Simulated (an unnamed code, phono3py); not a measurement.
# KCl (Sylvite, Fm-3m): lattice thermal conductivity, part 3 of 4

Aim: the lattice thermal conductivity of KCl (Sylvite) against temperature, and which phonons carry it.

Measurements to reproduce:
- thermal conductivity 7.1 W/m/K near room temperature (given in “Combining the AFLOW GIBBS and Elastic Libraries to efficiently and robustly screen thermo-mechanical properties of solids”, 2017, arXiv:1611.05714)
- thermal conductivity 7.1 W/m/K near room temperature (given in “Predicting the lattice thermal conductivity of solids by solving the Boltzmann transport equation: AFLOW - AAPL an automated, accurate and efficient framework”, 2017, arXiv:1611.05481)

unnamed code; DFT LDA, scalar-relativistic, plane waves, PAW; PAW set soft_1.

So far. Step 2 (A first coarse run): The start is under -2.0 GPa at this level and looks like an insulator or semiconductor on this mesh. Step 5 (Relaxing to small residual forces and stress): The residual pressure is -0.0096 GPa, small enough for phonons. The relaxed cell has a = 6.077 Å (conventional setting).

## 6. Third-order constants and the Boltzmann equation

Pairs of atoms inside the cutoff are displaced in a supercell, the forces give the cubic constants, and these give the three-phonon rates of the Boltzmann equation.

input.yaml

```yaml
crystal:
  lattice:
    - [0.0, 3.0386370853, 3.0386370853]
    - [3.0386370853, 0.0, 3.0386370853]
    - [3.0386370853, 3.0386370853, 0.0]
  atoms:
    - { symbol: K, position: [0.0, 0.0, 0.0] }
    - { symbol: Cl, position: [0.5, 0.5, 0.5] }
kpoints:
  mp_grid: { grid: [6, 6, 6] }
hamiltonian:
  xc: lda
  pseudopotentials: { kind: paw, paw: { folder: soft_1 }, xc_functional: pbe }
scf:
  occupations: { method: fixed }
  lower_state_search: "off"
output:
  eigenvalues: true
phonons:
  method: fd
  dielectric: true
  qmesh: [6, 6, 6]
  temperatures: { t_max: 1000, t_step: 50 }
  qpath:
    path:
      - [[0.0, 0.0, 0.0], [0.5, 0.0, 0.5], [0.625, 0.25, 0.625]]
      - [[0.375, 0.375, 0.75], [0.0, 0.0, 0.0], [0.5, 0.5, 0.5], [0.5, 0.25, 0.75], [0.5, 0.0, 0.5]]
    npoints: 10
  third_order: { supercell: [3, 3, 3], pair_cutoff: 4.447 }
  lattice_thermal_conductivity:
    qmesh: [17, 17, 17]
    temperatures: [100.0, 150.0, 200.0, 300.0, 400.0, 500.0, 600.0, 800.0]
    isotope_mass_variance:
      - { species: Cl, variance: 0.0005827 }
      - { species: K, variance: 0.000164 }
```

Started as:

```
> dft run input.yaml --threads 8 --pin off --max-ram 19456MiB --backend cpu --events-out ev --progress --plain --runs-dir out
```

Numbers of over 12 decimals in the logs are rounded to 6 here.

What it wrote:

```text
Warning: phonons.dielectric: true without phonons.rigid_motions: the static dielectric tensor ε⁰ will be withheld (ε∞, Z* and the rows of modes are given); for a crystal or a slab, whose only rigid motions are the translations, set phonons.rigid_motions: translations
[...]
Crystal: 12 atoms, lattice volume = 336.680 Å³
Basis set: ecut = 420 eV, 6541 PW (Γ), FFT grids on a1, −a1+a2+a3, −a1+a3
Bands: 60, of which v1, the nominal top of the filled ones, is band 48 counted from 1 (47 counted from 0)
Symmetry: 24 space group operations
k-points: 16 of 36
[...]
SCF iter   1: F=—  HF=-15265.759146 eV  |F-HF|=—  |Δ(HF+E_count)|=         —  Δρ=1.07e-7  dr2=3.94e-11  ethr=1.00e-12  ⟨swp⟩=3.0  Hψ=2441  notcnv=0
[...]
SCF iter   2: F=-15265.759146 eV  HF=-15265.759146 eV  |F-HF|=9.09e-12  |Δ(HF+E_count)|=  9.09e-12  Δρ=4.55e-8  dr2=7.34e-12  ethr=1.00e-12  ⟨swp⟩=3.0  Hψ=2532  notcnv=0
SCF 1 converged in 2 iterations: F = -15265.759146 eV  dr2 = 7.34e-12
[...]
Crystal: 2 atoms, lattice volume = 56.113 Å³
Basis set: ecut = 420 eV, 1067 PW (Γ), exchange–correlation on 60×60×60 points (8 copies of the dense FFT grid, shifted against one another)
Bands: 12, of which v1, the nominal top of the filled ones, is band 8 counted from 1 (7 counted from 0)
Symmetry: 48 space group operations
k-points: 30 of 216 (irreducible under 8 space group operations, time reversal used)
[...]
SCF iter   3: F=-2544.293192 eV  HF=-2544.293192 eV  |F-HF|=3.00e-11  |Δ(HF+E_count)|=  5.28e-11  Δρ=2.64e-7  dr2=3.87e-11  ethr=1.00e-12  ⟨swp⟩=4.9  Hψ=1936  notcnv=0
SCF 2 converged in 3 iterations: F = -2544.293192 eV  dr2 = 3.87e-11
[...]
NSCF: frozen V_eff on 2 k-points
DFPT response loops at Γ: preconditioner auto → none (the input reference at scf.mixing.eps_inf says where Resta's filter doesn't serve); β = 0.50; Broyden in place of MSR1
Symmetry: 2 space group operations
k-points: 16 of 36 (time reversal used)
[...]
SCF iter   8: F=-15265.759138 eV  HF=-15265.759138 eV  |F-HF|=1.82e-12  |Δ(HF+E_count)|=  5.46e-12  Δρ=8.21e-9  dr2=3.32e-13  ethr=1.00e-12  ⟨swp⟩=5.0  Hψ=3520  notcnv=0
SCF 3 converged in 8 iterations: F = -15265.759138 eV  dr2 = 3.32e-13
[...]
Symmetry: 1 space group operations
k-points: 20 of 36 (time reversal used)
[...]
SCF iter   8: F=-15265.759139 eV  HF=-15265.759139 eV  |F-HF|=0.00e0  |Δ(HF+E_count)|=  1.82e-12  Δρ=7.51e-9  dr2=2.86e-13  ethr=1.00e-12  ⟨swp⟩=5.2  Hψ=4407  notcnv=0
SCF 4 converged in 8 iterations: F = -15265.759139 eV  dr2 = 2.86e-13
[...]
SCF iter   7: F=-15265.759139 eV  HF=-15265.759139 eV  |F-HF|=0.00e0  |Δ(HF+E_count)|=  3.64e-12  Δρ=1.22e-8  dr2=4.90e-13  ethr=1.00e-12  ⟨swp⟩=5.9  Hψ=3672  notcnv=0
SCF 5 converged in 7 iterations: F = -15265.759139 eV  dr2 = 4.90e-13
[...]
SCF iter   3: F=-15265.759139 eV  HF=-15265.759139 eV  |F-HF|=0.00e0  |Δ(HF+E_count)|=  1.82e-12  Δρ=3.13e-8  dr2=1.47e-12  ethr=1.00e-12  ⟨swp⟩=6.0  Hψ=3890  notcnv=0
SCF 6 converged in 3 iterations: F = -15265.759139 eV  dr2 = 1.47e-12
[...]
SCF iter   7: F=-15265.759139 eV  HF=-15265.759139 eV  |F-HF|=0.00e0  |Δ(HF+E_count)|=    0.00e0  Δρ=2.04e-8  dr2=1.36e-12  ethr=1.00e-12  ⟨swp⟩=5.0  Hψ=4521  notcnv=0
SCF 7 converged in 7 iterations: F = -15265.759139 eV  dr2 = 1.36e-12
[...]
SCF iter   3: F=-15265.759139 eV  HF=-15265.759139 eV  |F-HF|=1.82e-12  |Δ(HF+E_count)|=  1.82e-12  Δρ=3.06e-8  dr2=1.51e-12  ethr=1.00e-12  ⟨swp⟩=6.0  Hψ=4865  notcnv=0
SCF 8 converged in 3 iterations: F = -15265.759139 eV  dr2 = 1.51e-12
Basis set: ecut = 420 eV, 6577 PW (Γ), FFT grids on a1, a2, −3a1−3a2+a3
SCF iter   1: F=—  HF=-15265.759146 eV  |F-HF|=—  |Δ(HF+E_count)|=         —  Δρ=1.07e-7  dr2=3.96e-11  ethr=1.00e-12  ⟨swp⟩=3.0  Hψ=2385  notcnv=0
[...]
SCF iter   2: F=-15265.759146 eV  HF=-15265.759146 eV  |F-HF|=5.46e-12  |Δ(HF+E_count)|=  1.64e-11  Δρ=4.56e-8  dr2=7.37e-12  ethr=1.00e-12  ⟨swp⟩=3.0  Hψ=2532  notcnv=0
SCF 9 converged in 2 iterations: F = -15265.759146 eV  dr2 = 7.37e-12
[...]
SCF iter   8: F=-15265.759139 eV  HF=-15265.759139 eV  |F-HF|=0.00e0  |Δ(HF+E_count)|=    0.00e0  Δρ=7.59e-9  dr2=3.23e-13  ethr=1.00e-12  ⟨swp⟩=5.2  Hψ=4407  notcnv=0
SCF 10 converged in 8 iterations: F = -15265.759139 eV  dr2 = 3.23e-13
[...]
SCF iter   7: F=-15265.759139 eV  HF=-15265.759139 eV  |F-HF|=5.46e-12  |Δ(HF+E_count)|=  5.46e-12  Δρ=1.27e-8  dr2=6.63e-13  ethr=1.00e-12  ⟨swp⟩=6.0  Hψ=4724  notcnv=0
SCF 11 converged in 7 iterations: F = -15265.759139 eV  dr2 = 6.63e-13
Basis set: ecut = 420 eV, 6593 PW (Γ), FFT grids on a1, a1+a2, 2a1+a3
k-points: 15 of 36
SCF iter   1: F=—  HF=-15265.759147 eV  |F-HF|=—  |Δ(HF+E_count)|=         —  Δρ=1.04e-7  dr2=3.57e-11  ethr=1.00e-12  ⟨swp⟩=3.0  Hψ=2242  notcnv=0
[...]
SCF 95 converged in 7 iterations: F = -68695.913512 eV  dr2 = 3.71e-10
[...]
SCF iter   7: F=-68695.914024 eV  HF=-68695.914024 eV  |F-HF|=1.46e-11  |Δ(HF+E_count)|=  1.31e-10  Δρ=6.99e-8  dr2=8.46e-11  ethr=1.00e-12  ⟨swp⟩=4.0  Hψ=6296  notcnv=0
SCF 96 converged in 7 iterations: F = -68695.914024 eV  dr2 = 8.46e-11
[...]
SCF iter   7: F=-68695.914007 eV  HF=-68695.914007 eV  |F-HF|=2.91e-11  |Δ(HF+E_count)|=  1.31e-10  Δρ=6.49e-8  dr2=7.13e-11  ethr=1.00e-12  ⟨swp⟩=4.0  Hψ=6285  notcnv=0
SCF 97 converged in 7 iterations: F = -68695.914007 eV  dr2 = 7.13e-11
[...]
SCF iter   7: F=-68695.914007 eV  HF=-68695.914007 eV  |F-HF|=0.00e0  |Δ(HF+E_count)|=  1.46e-10  Δρ=6.59e-8  dr2=7.40e-11  ethr=1.00e-12  ⟨swp⟩=4.0  Hψ=6296  notcnv=0
SCF 98 converged in 7 iterations: F = -68695.914007 eV  dr2 = 7.40e-11
[...]
SCF iter   7: F=-68695.914090 eV  HF=-68695.914090 eV  |F-HF|=2.91e-11  |Δ(HF+E_count)|=  1.31e-10  Δρ=6.78e-8  dr2=7.59e-11  ethr=1.00e-12  ⟨swp⟩=4.0  Hψ=6296  notcnv=0
SCF 99 converged in 7 iterations: F = -68695.914090 eV  dr2 = 7.59e-11
[...]
SCF iter   6: F=-68695.914088 eV  HF=-68695.914088 eV  |F-HF|=1.46e-11  |Δ(HF+E_count)|=   7.01e-9  Δρ=2.26e-7  dr2=8.93e-10  ethr=1.00e-12  ⟨swp⟩=3.2  Hψ=8067  notcnv=0
SCF 100 converged in 6 iterations: F = -68695.914088 eV  dr2 = 8.93e-10
[...]
SCF iter   7: F=-68695.914072 eV  HF=-68695.914072 eV  |F-HF|=1.46e-11  |Δ(HF+E_count)|=  7.28e-11  Δρ=6.65e-8  dr2=7.59e-11  ethr=1.00e-12  ⟨swp⟩=4.0  Hψ=6296  notcnv=0
SCF 101 converged in 7 iterations: F = -68695.914072 eV  dr2 = 7.59e-11
SCF converged after 2 iterations
Free energy (F): -15265.759146 eV
[...]
Internal energy: -15265.759146 eV  (E = F + TS)
E sigma→0 (E₀):  -15265.759146 eV
Fermi energy:    1.330845 eV
[...]
--- Band table (eV; the first three rows and the last of 16) ---
  k-point 0: bands = [... 44 lower, 1.0773, 1.3308, 1.3308, 1.3308, 6.4426, 7.3745, 8.3753, 8.3753, ... 8 higher]
  k-point 1: bands = [... 44 lower, 1.1213, 1.1359, 1.2461, 1.2461, 7.2959, 7.7353, 8.0105, 8.3753, ... 8 higher]
  k-point 2: bands = [... 44 lower, 1.2118, 1.2118, 1.2118, 1.2118, 7.1608, 7.1608, 7.8853, 7.8853, ... 8 higher]
  k-point 15: bands = [... 44 lower, 0.9340, 0.9340, 0.9704, 0.9704, 8.2277, 8.2277, 8.5181, 8.5181, ... 8 higher]
--- Phonons: 39 displaced members + 10 references (amplitude of the first 0.0025 Å, Σ member SCF iterations 257) ---
  ASR residual: 6.725e-4 → 0.000e0 eV/Å²; symmetrization residual: 1.532e-4 eV/Å²
  largest component of a force at the reference: 6.6e-24 eV/Å
  ASR residual per site (eV/Å²): 6.73e-4 3.86e-4
  Γ frequencies (cm⁻¹): 0.00 0.00 0.00 161.22 161.22 161.22
  Unit cell's response to a homogeneous field, on a k mesh of 6×6×6: 1 representative field direction (Σ response iterations 7)
  ε∞ (high-frequency dielectric tensor):
        2.507462    -0.000000    -0.000000
        0.000000     2.507462    -0.000000
       -0.000000     0.000000     2.507462
  ε⁰ (static dielectric tensor): not given — the deck does not say what the cell's rigid motions are, and on a molecule in a box or a wire the rigid rotations would enter the sum over the modes at Γ. For a crystal or a slab, whose only rigid motions are the translations, set phonons.rigid_motions: translations.
  Born effective charges Z* (e; rows j = field, columns β = displacement):
    site 0:
         1.10909   -0.00000    0.00000
         0.00000    1.10909    0.00000
         0.00000   -0.00000    1.10909
    site 1:
        -1.10909    0.00000    0.00000
         0.00000   -1.10909   -0.00000
         0.00000    0.00000   -1.10909
  Z* charge neutrality: 3.785e-6 e pre-enforcement
  k-mesh period / interband length: 25.8 Å / 1.23 Å = 20.89 at k = (0.0000, 0.0000, 0.0000), direct gap 5.112 eV — 14 or more, which is no proof of convergence
  optical modes at Γ without the LO–TO term, one row a degenerate level:
      ω (cm⁻¹)  modes    IR ((D/Å)²/amu)
        161.22      3             4.5791
  optical modes at Γ + LO–TO along q̂ = [1.0000, 0.0000, 0.0000]:
      ω (cm⁻¹)  modes    IR ((D/Å)²/amu)
        161.22      2             3.0527
        221.65      1             1.5264
  optical modes at Γ + LO–TO along q̂ = [0.0000, 1.0000, 0.0000]:
      ω (cm⁻¹)  modes    IR ((D/Å)²/amu)
        161.22      2             3.0527
        221.65      1             1.5264
  optical modes at Γ + LO–TO along q̂ = [0.0000, 0.0000, 1.0000]:
      ω (cm⁻¹)  modes    IR ((D/Å)²/amu)
        161.22      2             3.0527
        221.65      1             1.5264
--- Phonons (by wavevector): 16 wavevectors in 10 supercells ---
  supercell 1 (6 cells, vectors [1, 0, 0], [0, 3, -3], [0, 0, 2] in multiples of the cell's): 6 displaced members by 0.0025 Å; free energy -15265.759146 eV; taken off its force constants: by the sum rule 1.6e-4, by the symmetrisation 1.7e-5 eV/Å²
  symmetry images taken by strict's conditions (phonons.symmetry_images: auto; settled by no image being taken that strict refuses)
[...]
q = [0.0000, 0.0000, 0.0000] (star 1, supercell 1; hermiticity 8.77e-17, symmetrization 1.82e-5): -0.00 -0.00 0.00 161.22 161.22 161.22
[...]
joined force constants: q→R imaginary residual 1.70e-16
  density of states and harmonic sums: on the 18×18×18 q-mesh, interpolated from the force constants of a 6×6×6 supercell (with the dipole–dipole term)
  largest difference from the sums on the solved wave vectors: F 4.34e-3 eV, S 5.49e-6 and C_V 1.15e-6 eV/K
  zero-point energy: 0.047166 eV/cell   skipped modes (ω ≤ 0): 3   left out of the sums: 8.57e-5 of the cell's modes: C_V's classical limit lies that fraction below 3 k_B per atom; for a crystal, a wire or a layer, F and S can be off by more, and a phonons.interpolated_qmesh denser along its periods is the remedy for the sampling
--- Third-order force constants: 50 member SCFs in a 3×3×3 supercell (pair cutoff 4.447 Å, amplitude 0.03 Å, SCF threshold 1.00e-9 eV, Σ member SCF iterations 362) ---
[...]
sum-rule residual: 4.097e-2 → 4.661e-16 eV/Å³; symmetrization residual: 4.397e-3 eV/Å³; largest sum-rule correction relative to its orbit: 1.139e-1, on the orbit of the block of home site 1 with site 1 of cell (-1, 0, 0) and site 1 of cell (-1, 0, 0), whose norm before the correction was 1.478e-1 eV/Å³
--- Lattice thermal conductivity: 17×17×17 mesh (165 irreducible points), tetrahedron method ---
  three-phonon and isotope scattering only; four-phonon, boundary and, in a metal, phonon-electron scattering are left out
  each conductivity is what the modes' populations carry and what the coherences between them add
  conductivity (a third of the tensor's trace), W/(m K), in the relaxation-time approximation and from the full solution:
       T (K)   relaxation time   full solution  iterations             ending  least Ritz value
      100.00           29.5217         37.6127           9          converged          5.115e-1
      150.00           20.0689         26.2850           9          converged          4.941e-1
      200.00           15.2923         20.3212           9          converged          4.843e-1
      300.00           10.4106         14.0375           9          converged          4.735e-1
      400.00            7.9188         10.7514           9          converged          4.676e-1
      500.00            6.4064          8.7292           9          converged          4.640e-1
      600.00            5.3912          7.3594           9          converged          4.615e-1
      800.00            4.1145          5.6222           9          converged          4.582e-1
```

Elapsed: 20 min, on 8 threads of Intel Xeon at 2.70GHz, shared host; peak memory 12 GiB.

Numbers from this step:

```yaml
gamma_frequencies: 0, 0, 0, 161.2, 161.2, 161.2 cm⁻¹ (negative: imaginary)
lowest_frequency_on_the_path: 0 cm⁻¹
zero_point_energy: 0.04717 eV/cell
point_group: m-3m
highest_frequency: 221.7 cm⁻¹
debye_temperature_from_the_second_moment: 247 K
kappa_at_300_k_relaxation_time: 10.41 W/m/K
kappa_at_300_k_full_solution: 14.04 W/m/K
dipole_term: run
mean_free_path_at_half_of_kappa: 17 nm
share_of_kappa_above_the_three_lowest_branches: 0.124
third_order_blocks: 350
periodic_aliases_dropped: 24
largest_relative_sum_rule_correction: 0.1139
displaced_cells_third_order: 50
```

LO-TO term included. Phonon branches along the path, in cm⁻¹:

| point | branch 1 | branch 2 | branch 3 | branch 4 | branch 5 | branch 6 |
| --- | --- | --- | --- | --- | --- | --- |
| Γ | 0 | 0 | 0 | 161 | 161 | 222 |
| X | 57 | 57 | 105 | 166 | 166 | 171 |
| U | 82 | 95 | 105 | 154 | 163 | 169 |
| jump to K | 82 | 95 | 105 | 154 | 163 | 169 |
| Γ | 0 | 0 | 0 | 161 | 161 | 222 |
| L | 116 | 116 | 125 | 125 | 158 | 167 |
| W | 86 | 86 | 129 | 134 | 168 | 168 |
| X | 57 | 57 | 105 | 166 | 166 | 171 |

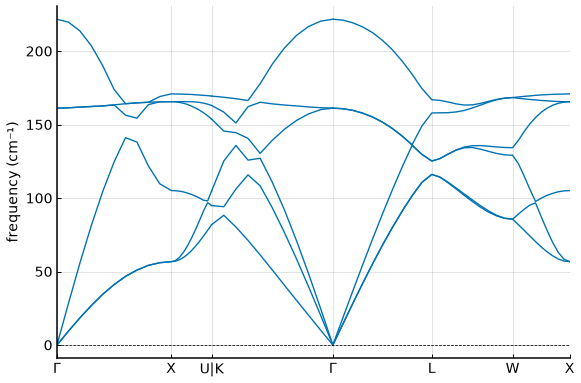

Phonon branches along the path.

W/m/K. Kappa, by row:

| T (K) | RTA xx | RTA yy | RTA zz | full xx | full yy | full zz | coherence part xx | coherence part yy | coherence part zz | ending | iterations | least Ritz value |
| --- | --- | --- | --- | --- | --- | --- | --- | --- | --- | --- | --- | --- |
| 100 | 29.52 | 29.52 | 29.52 | 37.61 | 37.61 | 37.61 | 0.04737 | 0.04737 | 0.04737 | converged | 9 | 0.511 |
| 150 | 20.07 | 20.07 | 20.07 | 26.29 | 26.29 | 26.29 | 0.06881 | 0.06881 | 0.06881 | converged | 9 | 0.494 |
| 200 | 15.29 | 15.29 | 15.29 | 20.32 | 20.32 | 20.32 | 0.08314 | 0.08314 | 0.08314 | converged | 9 | 0.484 |
| 300 | 10.41 | 10.41 | 10.41 | 14.04 | 14.04 | 14.04 | 0.103 | 0.103 | 0.103 | converged | 9 | 0.473 |
| 400 | 7.919 | 7.919 | 7.919 | 10.75 | 10.75 | 10.75 | 0.1179 | 0.1179 | 0.1179 | converged | 9 | 0.468 |
| 500 | 6.406 | 6.406 | 6.406 | 8.729 | 8.729 | 8.729 | 0.1302 | 0.1302 | 0.1302 | converged | 9 | 0.464 |
| 600 | 5.391 | 5.391 | 5.391 | 7.359 | 7.359 | 7.359 | 0.1407 | 0.1407 | 0.1407 | converged | 9 | 0.461 |
| 800 | 4.115 | 4.115 | 4.115 | 5.622 | 5.622 | 5.622 | 0.1572 | 0.1572 | 0.1572 | converged | 9 | 0.458 |

Table of lattice thermal conductivity by temperature:

| temperature (K) | RTA xx (W/m/K) | full xx (W/m/K) |
| --- | --- | --- |
| 100 | 29.5 | 37.6 |
| 150 | 20.1 | 26.3 |
| 200 | 15.3 | 20.3 |
| 300 | 10.4 | 14.0 |
| 400 | 7.92 | 10.8 |
| 500 | 6.41 | 8.73 |
| 600 | 5.39 | 7.36 |
| 800 | 4.12 | 5.62 |

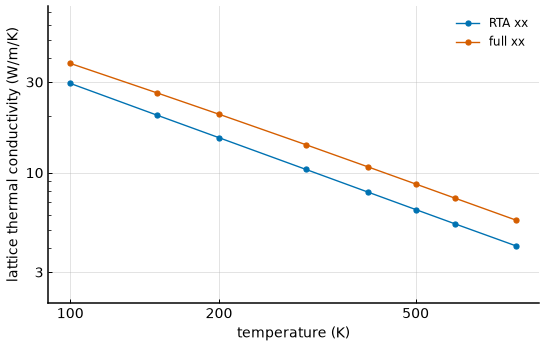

Lattice thermal conductivity against temperature.

The modes has structure finer than the step of the table below, so its rows give means over 20 cm⁻¹, whole bins alone (the curve runs from -10 to 238 cm⁻¹). Peaks (cm⁻¹: height): Cl 95.8: 0.0203, 127.0: 0.0292, 165.9: 0.0654; K 106.7: 0.0258, 165.9: 0.0684.

Phonopy on the run's constants, 17x17x17 mesh, Gaussian sigma 2.0 cm⁻¹. The modes by wavenumber; means over each step; values in 1/cm⁻¹/cell:

| wavenumber (cm⁻¹) | Cl | K |
| --- | --- | --- |
| 0 | 3.4e-5 | 3.7e-5 |
| 20 | 8.4e-4 | 9.2e-4 |
| 40 | 0.00377 | 0.00415 |
| 60 | 0.0111 | 0.0122 |
| 80 | 0.0155 | 0.0176 |
| 100 | 0.0167 | 0.0226 |
| 120 | 0.0178 | 0.0172 |
| 140 | 0.0258 | 0.0191 |
| 160 | 0.0457 | 0.0427 |
| 180 | 0.00851 | 0.00932 |
| 200 | 0.00329 | 0.00325 |
| 220 | 8.9e-4 | 8.3e-4 |

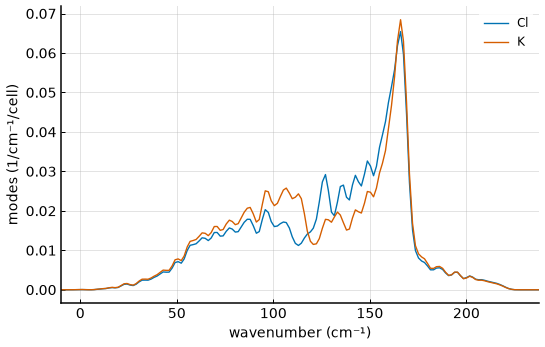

Modes against wavenumber.

Distinct triplets, nearest first. Third order norms, by row:

| sites | side 1 (Å) | side 2 (Å) | side 3 (Å) | norm of the 27 components (eV/Å³) |
| --- | --- | --- | --- | --- |
| K-K-K | 0 | 0 | 0 | 0 |
| Cl-Cl-Cl | 0 | 0 | 0 | 0 |
| K-Cl-Cl | 0 | 3.04 | 3.04 | 4.763 |
| K-Cl-K | 0 | 3.04 | 3.04 | 4.934 |
| K-Cl-Cl | 3.04 | 3.04 | 4.3 | 0.045 |
| K-Cl-K | 3.04 | 3.04 | 4.3 | 0.055 |
| K-K-K | 0 | 4.3 | 4.3 | 0.292 |
| K-K-K | 4.3 | 4.3 | 4.3 | 0.008 |
| Cl-Cl-Cl | 0 | 4.3 | 4.3 | 0.15 |
| Cl-Cl-Cl | 4.3 | 4.3 | 4.3 | 0.022 |

Born charge (rows field, columns displacement) (e), principal values of the symmetric part by kind of site:

| atom | atoms with these values | low | middle | high | mean |
| --- | --- | --- | --- | --- | --- |
| K1 | 1 | 1.11 | 1.11 | 1.11 | 1.11 |
| Cl2 | 1 | -1.11 | -1.11 | -1.11 | -1.11 |

In full for Cl2:

```
-1.11  0.00  0.00
 0.00 -1.11  0.00
 0.00  0.00 -1.11
```

RTA, 300 K. Kappa by branch, by row:

| branch (by rank) | mean frequency (THz) | mean rms speed (km/s) | median lifetime (ps) | share of kappa |
| --- | --- | --- | --- | --- |
| 1 | 2.13 | 2.06 | 7.19 | 0.302 |
| 2 | 2.67 | 2.49 | 3.79 | 0.283 |
| 3 | 3.53 | 2.48 | 4.48 | 0.291 |
| 4 | 4.41 | 1.66 | 3.61 | 0.08 |
| 5 | 4.78 | 1.01 | 3.53 | 0.03 |
| 6 | 5.28 | 1.12 | 1.6 | 0.014 |

The spectral kappa at 300 K by frequency; read off at these points; values in W/m/K/THz:

| frequency (THz) | relaxation time (W/m/K/THz) | full solution (W/m/K/THz) |
| --- | --- | --- |
| 0.10 | 0 | 0 |
| 0.70 | 1.73 | 1.74 |
| 1.10 | 1.13 | 1.25 |
| 1.70 | 2.60 | 3.03 |
| 2.10 | 3.25 | 3.96 |
| 2.50 | 3.80 | 4.85 |
| 2.70 | 2.54 | 3.29 |
| 2.90 | 3.84 | 5.01 |
| 3.10 | 2.58 | 3.31 |
| 3.70 | 2.15 | 3.08 |
| 4.10 | 1.48 | 2.48 |
| 4.70 | 1.22 | 2.45 |
| 5.10 | 0.254 | 0.621 |
| 5.70 | 0.0704 | 0.310 |
| 6.10 | 0.0203 | 0.147 |
| 6.70 | 9.3e-6 | 3.7e-4 |

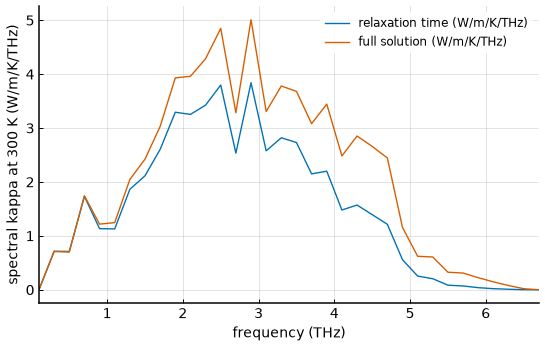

Spectral kappa at 300 K against frequency.

Relaxation-time solution. Table of share of κ carried by shorter paths by mean free path:

| mean free path (nm) | 100 K | 300 K | 800 K |
| --- | --- | --- | --- |
| 0.464 | 0 | 0 | 0.002 |
| 0.681 | 0 | 0 | 0.007 |
| 1 | 0 | 0.001 | 0.014 |
| 1.47 | 0 | 0.004 | 0.028 |
| 2.15 | 0 | 0.01 | 0.086 |
| 3.16 | 0.001 | 0.018 | 0.201 |
| 4.64 | 0.004 | 0.048 | 0.355 |
| 6.81 | 0.008 | 0.126 | 0.536 |
| 10 | 0.018 | 0.266 | 0.736 |
| 14.7 | 0.047 | 0.42 | 0.879 |
| 21.5 | 0.102 | 0.637 | 0.924 |
| 31.6 | 0.2 | 0.794 | 0.944 |
| 46.4 | 0.357 | 0.897 | 0.953 |
| 68.1 | 0.574 | 0.929 | 0.966 |
| 100 | 0.737 | 0.947 | 0.977 |
| 147 | 0.853 | 0.955 | 0.991 |
| 215 | 0.906 | 0.972 | 1 |
| 316 | 0.933 | 0.986 | 1 |
| 464 | 0.938 | 1 | 1 |
| 681 | 0.955 | 1 | 1 |
| 1000 | 0.97 | 1 | 1 |
| 1470 | 0.988 | 1 | 1 |
| 2150 | 1 | 1 | 1 |

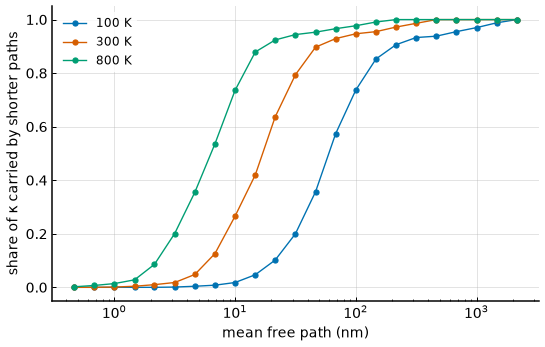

Share of κ carried by shorter paths against mean free path.

[end of part 3 of 4]

[Logs are printed without paths, hosts, clocks, repeated set-up lines and the standing remarks that a program may print on its own settings, such as how far it seeks lower states.]

[Hosts, paths, dates, database ids (printed as entryN), source tags and the programs' standing remarks are cut or masked in the printed files.]

[A step with changed settings may run another functional than the one named; its input shows which.]
